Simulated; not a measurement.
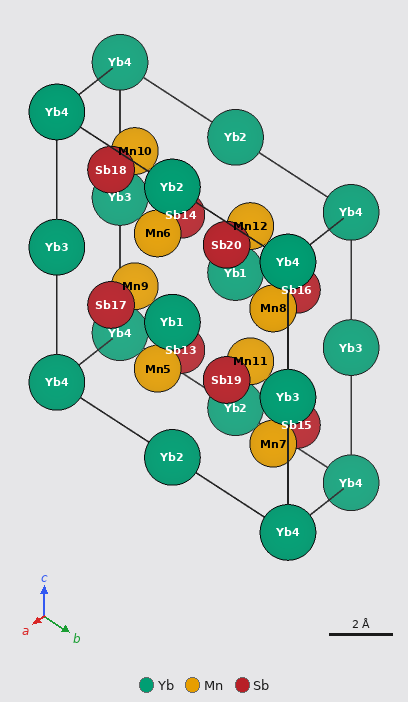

Figure 1. The structure as given in the input (spheres-only view of the cell of the calculation, seen slightly off an axis; atoms are numbered from 1 in the order of the input). An atom can appear more than once, as a periodic image.

YbMn$_{2}$Sb$_{2}$: single-point calculation (part 1 of 3)

- system: YbMn$_{2}$Sb$_{2}$ (20 atoms in the cell)
- method: DFT PBE, scalar-relativistic, plane waves, PAW, spin-polarised

The structure derives from an entry of the Crystallography Open Database. It belongs to a series of runs on one base structure; here: all 4 sites taken by Yb. Figures and captions count atoms from 1; the log counts them from 0 in places.

Log:
```
Yb: projections on atomic orbitals take those of the free atom [Kr 4d10] 4f14 5s2 5p6 5d0 6s2, of charge +0.00 (hamiltonian.pseudopotentials.projection_atoms); the dataset's partial waves leave at most 1.5e-4 of an orbital's norm unspanned inside its sphere
Engine: dft, x86_64-unknown-linux-gnu
Pseudopotentials: kind: paw
Pseudopotential: Yb, paw, valence charge 24, recommended cutoff 420 eV (normal), Yb.paw
Pseudopotential: Mn, paw, valence charge 15, recommended cutoff 420 eV (normal), Mn.paw
Pseudopotential: Sb, paw, valence charge 15, recommended cutoff 420 eV (normal), Sb.paw
Functional definition: PBE
  parameter kappa = 0.804
  parameter beta = 0.06672455060314922
  exchange = pbe_x(kappa = kappa, mu = beta*pi^2/3)
  correlation = pbe_c(beta = beta)
Crystal: 20 atoms, lattice volume = 509.034 Å³
Basis set: ecut = 420 eV, 9979 PW (Γ), exchange–correlation on 100×120×120 points (8 copies of the dense FFT grid, shifted against one another)
Bands: 223, of which v1, the nominal top of the filled ones, is band 168 counted from 1 (167 counted from 0)
Symmetry: 48 space group operations
Space group: P-3m1 (ITA 164), of the structure as read, at distance tolerance 8.0e-5 Å
Magnetic group: BNS 164.85 (UNI 1315), of the structure as read, at distance tolerance 8.0e-5 Å
k-points: 10 of 36
Non-local potential: Yb, projectors of the file, l = 0: 3, l = 1: 2, l = 2: 2, l = 3: 3
Non-local potential: Mn, projectors of the file, l = 0: 3, l = 1: 2, l = 2: 3, l = 3: 1
Non-local potential: Sb, projectors of the file, l = 0: 2, l = 1: 2, l = 2: 2, l = 3: 2
PAW form: soft (Blöchl's): semilocal exchange-correlation on the pseudo side does not see the compensation charge
PAW one-centre angular grid: Yb, 590 points (default); XC on 64 Gauss nodes
PAW one-centre angular grid: Mn, 590 points (default); XC on 64 Gauss nodes
PAW one-centre angular grid: Sb, 590 points (default); XC on 64 Gauss nodes
Initial density: superposition of atomic densities (chi_scale 0.1, normalization cell)
Starting moments: Σ|m| = 34.96 μB on 8 of 20 sites
Initial wavefunctions: pseudopotential atomic-orbital guess
Functional: x = pbe(κ = 0.804, μ = 0.2195149727645171), c = pbe(β = 0.06672455060314922)
SCF iter   1: F=—  HF=-138253.303810 eV  |F-HF|=—  |Δ(HF+E_count)|=         —  Δρ=1.17e-1 (↑1.07e-1 ↓1.17e-1)  dr2=3.19e2  dr2_m=6.78e0  M=25.369 μB ∫|m|=28.587 μB  β_m=0.30  ethr=3.10e-3  ⟨swp⟩=5.5  Hψ=18102  notcnv=0  defer=179
preconditioner: auto → Kerker (q_TF=auto, 2.546 Å⁻¹)  [metal: Δε(μ)=0.005 eV  Ē_g=5.689 eV  σ=0.050 eV  W_gap=0.06  n_scr=136 (ndim 8)  ℏωp=20.8 eV  f_vac=0.009  D(μ)=243.48/eV (n_scr^D=6938)]
spin=Collinear: Kerker preconditioning applied to the charge; magnetization (m = ρ↑ − ρ↓) channel mixes plain (no charge-response kernel on spin).
SCF iter   2: F=—  HF=-138297.847379 eV  |F-HF|=—  |Δ(HF+E_count)|=    4.45e1  Δρ=7.37e-2 (↑7.37e-2 ↓6.19e-2)  dr2=8.57e1  dr2_m=3.59e-1  M=35.747 μB ∫|m|=36.233 μB  β_m=0.30  ethr=3.10e-3  ⟨swp⟩=4.0  Hψ=12570  notcnv=0  defer=647
SCF iter   3: F=—  HF=-138256.189558 eV  |F-HF|=—  |Δ(HF+E_count)|=    4.17e1  Δρ=4.00e-2 (↑4.00e-2 ↓3.53e-2)  dr2=2.72e1  dr2_m=8.48e-2  M=35.653 μB ∫|m|=36.153 μB  β_m=0.30  ethr=3.10e-3  ⟨swp⟩=3.6  Hψ=10626  notcnv=0  defer=640
SCF iter   4: F=—  HF=-138268.839416 eV  |F-HF|=—  |Δ(HF+E_count)|=    1.26e1  Δρ=3.33e-1 (↑3.33e-1 ↓2.89e-1)  dr2=2.24e3  dr2_m=5.70e1  M=7.989 μB ∫|m|=23.104 μB  β_m=0.30  ethr=3.10e-3  ⟨swp⟩=5.2  Hψ=10841  notcnv=0  defer=648
SCF iter   5: F=—  HF=-138252.727378 eV  |F-HF|=—  |Δ(HF+E_count)|=    1.61e1  Δρ=4.94e-2 (↑4.94e-2 ↓2.10e-2)  dr2=2.46e1  dr2_m=2.06e0  M=35.388 μB ∫|m|=36.000 μB  β_m=0.30  ethr=3.10e-3  ⟨swp⟩=3.5  Hψ=10328  notcnv=0  defer=632
SCF iter   6: F=—  HF=-138258.846956 eV  |F-HF|=—  |Δ(HF+E_count)|=    6.12e0  Δρ=5.22e-2 (↑5.22e-2 ↓3.01e-2)  dr2=3.94e1  dr2_m=1.06e0  M=35.674 μB ∫|m|=36.310 μB  β_m=0.30  ethr=3.10e-3  ⟨swp⟩=2.3  Hψ=8297  notcnv=0  defer=650
SCF iter   7: F=—  HF=-138257.787381 eV  |F-HF|=—  |Δ(HF+E_count)|=    1.06e0  Δρ=4.58e-2 (↑4.58e-2 ↓3.05e-2)  dr2=3.72e1  dr2_m=5.32e-1  M=35.811 μB ∫|m|=36.473 μB  β_m=0.30  ethr=3.10e-3  ⟨swp⟩=1.6  Hψ=5517  notcnv=0  defer=648
SCF iter   8: F=—  HF=-138257.061496 eV  |F-HF|=—  |Δ(HF+E_count)|=   7.26e-1  Δρ=3.98e-2 (↑3.98e-2 ↓2.87e-2)  dr2=3.05e1  dr2_m=2.57e-1  M=35.766 μB ∫|m|=36.456 μB  β_m=0.30  ethr=3.10e-3  ⟨swp⟩=2.0  Hψ=4482  notcnv=0  defer=648
SCF iter   9: F=—  HF=-138255.975331 eV  |F-HF|=—  |Δ(HF+E_count)|=    1.09e0  Δρ=3.64e-2 (↑3.64e-2 ↓2.88e-2)  dr2=2.78e1  dr2_m=1.27e-1  M=35.837 μB ∫|m|=36.542 μB  β_m=0.30  ethr=3.10e-3  ⟨swp⟩=1.6  Hψ=5700  notcnv=0  defer=638
SCF iter  10: F=—  HF=-138254.367644 eV  |F-HF|=—  |Δ(HF+E_count)|=    1.61e0  Δρ=3.17e-2 (↑3.17e-2 ↓2.64e-2)  dr2=2.25e1  dr2_m=6.23e-2  M=35.833 μB ∫|m|=36.545 μB  β_m=0.30  ethr=3.10e-3  ⟨swp⟩=1.9  Hψ=4901  notcnv=0  defer=638
SCF iter  11: F=—  HF=-138250.021696 eV  |F-HF|=—  |Δ(HF+E_count)|=    4.35e0  Δρ=1.26e-2 (↑1.26e-2 ↓8.65e-3)  dr2=3.24e0  dr2_m=2.36e-2  M=35.164 μB ∫|m|=35.955 μB  β_m=0.30  ethr=3.10e-3  ⟨swp⟩=3.0  Hψ=9102  notcnv=0  defer=643
SCF iter  12: F=—  HF=-138251.833433 eV  |F-HF|=—  |Δ(HF+E_count)|=    1.81e0  Δρ=2.35e-2 (↑2.35e-2 ↓2.06e-2)  dr2=1.26e1  dr2_m=1.77e-2  M=35.643 μB ∫|m|=36.380 μB  β_m=0.30  ethr=9.65e-4  ⟨swp⟩=2.6  Hψ=9023  notcnv=0  defer=643
SCF iter  13: F=—  HF=-138266.850293 eV  |F-HF|=—  |Δ(HF+E_count)|=    1.50e1  Δρ=3.14e-1 (↑3.14e-1 ↓3.10e-1)  dr2=2.31e3  dr2_m=4.78e1  M=10.267 μB ∫|m|=20.844 μB  β_m=0.30  ethr=9.65e-4  ⟨swp⟩=5.3  Hψ=10243  notcnv=0  defer=716
SCF iter  14: F=—  HF=-138253.064238 eV  |F-HF|=—  |Δ(HF+E_count)|=    1.38e1  Δρ=3.72e-2 (↑3.72e-2 ↓1.96e-2)  dr2=1.82e1  dr2_m=8.46e-1  M=35.259 μB ∫|m|=36.026 μB  β_m=0.30  ethr=9.65e-4  ⟨swp⟩=4.0  Hψ=11748  notcnv=0  defer=628
SCF iter  15: F=—  HF=-138249.711699 eV  |F-HF|=—  |Δ(HF+E_count)|=    3.35e0  Δρ=6.90e-3 (↑5.55e-3 ↓6.90e-3)  dr2=5.37e-2  dr2_m=1.72e-1  M=34.448 μB ∫|m|=35.575 μB  β_m=0.30  ethr=9.65e-4  ⟨swp⟩=3.2  Hψ=9460  notcnv=0  defer=638
SCF iter  16: F=—  HF=-138251.793777 eV  |F-HF|=—  |Δ(HF+E_count)|=    2.08e0  Δρ=2.77e-2 (↑2.77e-2 ↓1.71e-2)  dr2=1.21e1  dr2_m=2.63e-1  M=35.232 μB ∫|m|=36.003 μB  β_m=0.30  ethr=1.60e-5  ⟨swp⟩=4.5  Hψ=13560  notcnv=0  defer=646
SCF iter  17: F=—  HF=-138249.871004 eV  |F-HF|=—  |Δ(HF+E_count)|=    1.92e0  Δρ=9.76e-3 (↑9.76e-3 ↓3.89e-3)  dr2=1.05e0  dr2_m=7.53e-2  M=34.811 μB ∫|m|=35.677 μB  β_m=0.30  ethr=1.60e-5  ⟨swp⟩=4.8  Hψ=12108  notcnv=0  defer=639
SCF iter  18: F=—  HF=-138250.308225 eV  |F-HF|=—  |Δ(HF+E_count)|=   4.37e-1  Δρ=6.58e-2 (↑6.58e-2 ↓3.88e-2)  dr2=6.09e1  dr2_m=2.65e0  M=29.213 μB ∫|m|=34.151 μB  β_m=0.30  ethr=1.60e-5  ⟨swp⟩=3.0  Hψ=9913  notcnv=0  defer=639
SCF iter  19: F=—  HF=-138250.534615 eV  |F-HF|=—  |Δ(HF+E_count)|=   2.26e-1  Δρ=2.40e-2 (↑2.40e-2 ↓8.44e-3)  dr2=5.80e0  dr2_m=4.20e-1  M=35.000 μB ∫|m|=35.811 μB  β_m=0.30  ethr=1.60e-5  ⟨swp⟩=3.9  Hψ=10280  notcnv=0  defer=639
SCF iter  20: F=—  HF=-138250.127393 eV  |F-HF|=—  |Δ(HF+E_count)|=   4.07e-1  Δρ=4.87e-2 (↑4.87e-2 ↓2.75e-2)  dr2=3.20e1  dr2_m=1.52e0  M=30.188 μB ∫|m|=34.815 μB  β_m=0.30  ethr=1.60e-5  ⟨swp⟩=3.7  Hψ=11253  notcnv=0  defer=640
SCF iter  21: F=—  HF=-138250.226461 eV  |F-HF|=—  |Δ(HF+E_count)|=   9.91e-2  Δρ=2.33e-2 (↑2.33e-2 ↓5.95e-3)  dr2=4.22e0  dr2_m=5.60e-1  M=34.900 μB ∫|m|=35.759 μB  β_m=0.30  ethr=1.60e-5  ⟨swp⟩=3.0  Hψ=10664  notcnv=0  defer=646
SCF iter  22: F=—  HF=-138249.813614 eV  |F-HF|=—  |Δ(HF+E_count)|=   4.13e-1  Δρ=6.54e-3 (↑4.23e-3 ↓6.54e-3)  dr2=5.96e-2  dr2_m=1.30e-1  M=34.206 μB ∫|m|=35.408 μB  β_m=0.30  ethr=1.60e-5  ⟨swp⟩=3.2  Hψ=10216  notcnv=0  defer=639
Mixer restart at iter 22: flushing history
spin-set hold released at iteration 22 (the charge has settled, or the pull on large starting moments outlasts its swing): the magnetisation degrees of freedom join the quasi-Newton model from the next iteration; the mixer history was flushed
SCF iter  23: F=—  HF=-138249.841007 eV  |F-HF|=—  |Δ(HF+E_count)|=   2.74e-2  Δρ=8.06e-3 (↑8.06e-3 ↓2.11e-3)  dr2=2.21e-1  dr2_m=1.15e-1  M=34.465 μB ∫|m|=35.477 μB  β_m=0.60  ethr=1.60e-5  ⟨swp⟩=2.0  Hψ=7227  notcnv=0  defer=639
SCF iter  24: F=—  HF=-138251.350692 eV  |F-HF|=—  |Δ(HF+E_count)|=    1.51e0  Δρ=1.24e-1 (↑1.24e-1 ↓6.09e-2)  dr2=1.83e2  dr2_m=1.14e1  M=24.405 μB ∫|m|=34.174 μB  β_m=0.32  ethr=1.60e-5  ⟨swp⟩=3.9  Hψ=9028  notcnv=0  defer=639  recentre
SCF iter  25: F=—  HF=-138249.857370 eV  |F-HF|=—  |Δ(HF+E_count)|=    1.49e0  Δρ=6.83e-3 (↑6.83e-3 ↓1.97e-3)  dr2=3.33e-1  dr2_m=5.18e-2  M=34.527 μB ∫|m|=35.470 μB  β_m=0.43  ethr=1.60e-5  ⟨swp⟩=3.0  Hψ=10066  notcnv=0  defer=642
SCF iter  26: F=—  HF=-138249.858361 eV  |F-HF|=—  |Δ(HF+E_count)|=   9.90e-4  Δρ=5.61e-3 (↑5.61e-3 ↓2.36e-3)  dr2=3.15e-1  dr2_m=2.53e-2  M=34.522 μB ∫|m|=35.427 μB  β_m=0.58  ethr=1.60e-5  ⟨swp⟩=1.6  Hψ=4659  notcnv=0  defer=642
SCF iter  27: F=—  HF=-138249.856085 eV  |F-HF|=—  |Δ(HF+E_count)|=   2.28e-3  Δρ=5.10e-3 (↑5.10e-3 ↓2.32e-3)  dr2=2.76e-1  dr2_m=2.26e-2  M=34.525 μB ∫|m|=35.431 μB  β_m=0.38  ethr=1.60e-5  ⟨swp⟩=1.4  Hψ=3834  notcnv=0  defer=642
SCF iter  28: F=—  HF=-138249.854966 eV  |F-HF|=—  |Δ(HF+E_count)|=   1.12e-3  Δρ=4.67e-3 (↑4.67e-3 ↓2.08e-3)  dr2=2.36e-1  dr2_m=1.91e-2  M=34.525 μB ∫|m|=35.428 μB  β_m=0.22  ethr=1.60e-5  ⟨swp⟩=1.5  Hψ=3865  notcnv=0  defer=642
SCF iter  29: F=—  HF=-138249.851298 eV  |F-HF|=—  |Δ(HF+E_count)|=   3.67e-3  Δρ=4.11e-3 (↑4.11e-3 ↓1.77e-3)  dr2=1.75e-1  dr2_m=1.59e-2  M=34.505 μB ∫|m|=35.411 μB  β_m=0.13  ethr=1.60e-5  ⟨swp⟩=1.5  Hψ=3866  notcnv=0  defer=642
SCF iter  30: F=—  HF=-138249.847498 eV  |F-HF|=—  |Δ(HF+E_count)|=   3.80e-3  Δρ=3.09e-3 (↑3.09e-3 ↓1.33e-3)  dr2=9.92e-2  dr2_m=9.30e-3  M=34.486 μB ∫|m|=35.385 μB  β_m=0.27  ethr=1.60e-5  ⟨swp⟩=1.6  Hψ=3840  notcnv=0  defer=642
SCF iter  31: F=—  HF=-138249.844730 eV  |F-HF|=—  |Δ(HF+E_count)|=   2.77e-3  Δρ=2.15e-3 (↑2.15e-3 ↓8.83e-4)  dr2=4.25e-2  dr2_m=5.48e-3  M=34.461 μB ∫|m|=35.356 μB  β_m=0.38  ethr=1.60e-5  ⟨swp⟩=1.4  Hψ=3834  notcnv=0  defer=642
SCF iter  32: F=—  HF=-138249.843662 eV  |F-HF|=—  |Δ(HF+E_count)|=   1.07e-3  Δρ=1.26e-3 (↑3.85e-4 ↓1.26e-3)  dr2=1.14e-2  dr2_m=1.25e-3  M=34.393 μB ∫|m|=35.279 μB  β_m=0.85  ethr=1.27e-5  ⟨swp⟩=1.9  Hψ=4865  notcnv=0  defer=642
SCF iter  33: F=—  HF=-138249.844810 eV  |F-HF|=—  |Δ(HF+E_count)|=   1.15e-3  Δρ=1.43e-3 (↑8.65e-4 ↓1.43e-3)  dr2=3.06e-2  dr2_m=4.35e-4  M=34.386 μB ∫|m|=35.253 μB  β_m=0.70  ethr=3.39e-6  ⟨swp⟩=1.9  Hψ=5125  notcnv=0  defer=642
SCF iter  34: F=—  HF=-138249.843388 eV  |F-HF|=—  |Δ(HF+E_count)|=   1.42e-3  Δρ=3.97e-4 (↑3.97e-4 ↓2.23e-4)  dr2=2.05e-3  dr2_m=1.08e-4  M=34.448 μB ∫|m|=35.305 μB  β_m=0.56  ethr=3.39e-6  ⟨swp⟩=2.0  Hψ=5323  notcnv=0  defer=642
SCF iter  35: F=—  HF=-138249.843211 eV  |F-HF|=—  |Δ(HF+E_count)|=   1.77e-4  Δρ=9.33e-5 (↑9.33e-5 ↓2.66e-5)  dr2=5.24e-5  dr2_m=9.68e-6  M=34.439 μB ∫|m|=35.291 μB  β_m=0.77  ethr=6.09e-7  ⟨swp⟩=1.8  Hψ=4336  notcnv=0  defer=642
SCF iter  36: F=—  HF=-138249.843204 eV  |F-HF|=—  |Δ(HF+E_count)|=   6.66e-6  Δρ=3.03e-5 (↑2.59e-5 ↓3.03e-5)  dr2=1.69e-5  dr2_m=7.07e-7  M=34.439 μB ∫|m|=35.288 μB  β_m=0.67  ethr=1.56e-8  ⟨swp⟩=2.0  Hψ=7192  notcnv=0  defer=642
SCF iter  37: F=—  HF=-138249.843206 eV  |F-HF|=—  |Δ(HF+E_count)|=   1.35e-6  Δρ=4.69e-5 (↑4.69e-5 ↓4.23e-5)  dr2=4.45e-5  dr2_m=1.38e-7  M=34.439 μB ∫|m|=35.288 μB  β_m=0.56  ethr=5.03e-9  ⟨swp⟩=2.0  Hψ=6843  notcnv=0  defer=642  recentre
SCF iter  38: F=—  HF=-138249.843204 eV  |F-HF|=—  |Δ(HF+E_count)|=   2.19e-6  Δρ=1.34e-5 (↑1.34e-5 ↓1.32e-5)  dr2=4.96e-6  dr2_m=7.04e-8  M=34.438 μB ∫|m|=35.287 μB  β_m=0.54  ethr=5.03e-9  ⟨swp⟩=2.0  Hψ=5433  notcnv=0  defer=642
SCF iter  39: F=—  HF=-138249.843203 eV  |F-HF|=—  |Δ(HF+E_count)|=   1.81e-7  Δρ=7.68e-6 (↑7.68e-6 ↓7.59e-6)  dr2=1.93e-6  dr2_m=6.42e-9  M=34.438 μB ∫|m|=35.286 μB  β_m=0.46  ethr=1.48e-9  ⟨swp⟩=2.0  Hψ=5706  notcnv=0  defer=642
SCF iter  40: F=—  HF=-138249.843203 eV  |F-HF|=—  |Δ(HF+E_count)|=   6.11e-8  Δρ=2.62e-6 (↑2.41e-6 ↓2.62e-6)  dr2=2.08e-7  dr2_m=1.65e-9  M=34.437 μB ∫|m|=35.285 μB  β_m=0.55  ethr=5.74e-10  ⟨swp⟩=2.0  Hψ=4990  notcnv=0  defer=642
SCF iter  41: F=-138249.843203 eV  HF=-138249.843203 eV  |F-HF|=5.59e-9  |Δ(HF+E_count)|=   4.19e-9  Δρ=7.13e-7 (↑4.27e-7 ↓7.13e-7)  dr2=1.22e-8  dr2_m=1.72e-10  M=34.437 μB ∫|m|=35.285 μB  ethr=2.98e-11  ⟨swp⟩=16.2  Hψ=40046  notcnv=0
SCF 1 converged in 41 iterations: F = -138249.843203 eV  dr2 = 1.22e-8
  greatest PAW one-centre occupation: 1.003 electrons in one spin orbital (limit 2), on the Mn atom at site 11 (counted from 0), in its partial waves of l = 1
```

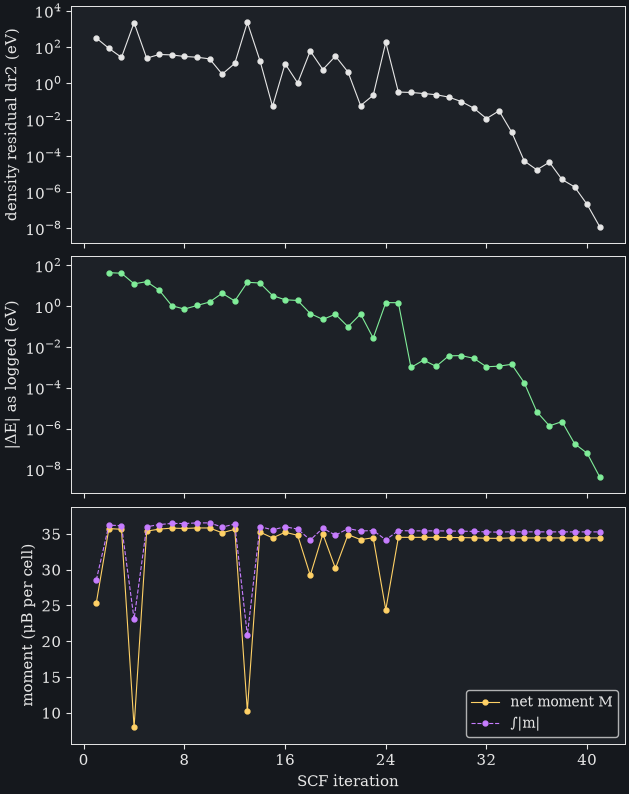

Figure 2. Convergence of the self-consistent field: density residual dr2, size of the energy change and magnetic moment against the SCF iteration. The residual falls unevenly and jumps up by a factor of two or more 10 times on the way down. The net moment goes from 25.4 to 34.4 μB per cell, with excursions between 8.0 and 35.8 on the way.

The PBE single point behind this (20 atoms in its input) needed 63 s on 8 threads of Intel Xeon Platinum 8488C (Sapphire Rapids), with a peak memory of 5 GiB. Launch command: `dft run input.yaml --threads 8 --pin off --max-ram 14336MiB --backend cpu --events-out ev --progress --plain --runs-dir out`. The host was shared, and the program was a development build.
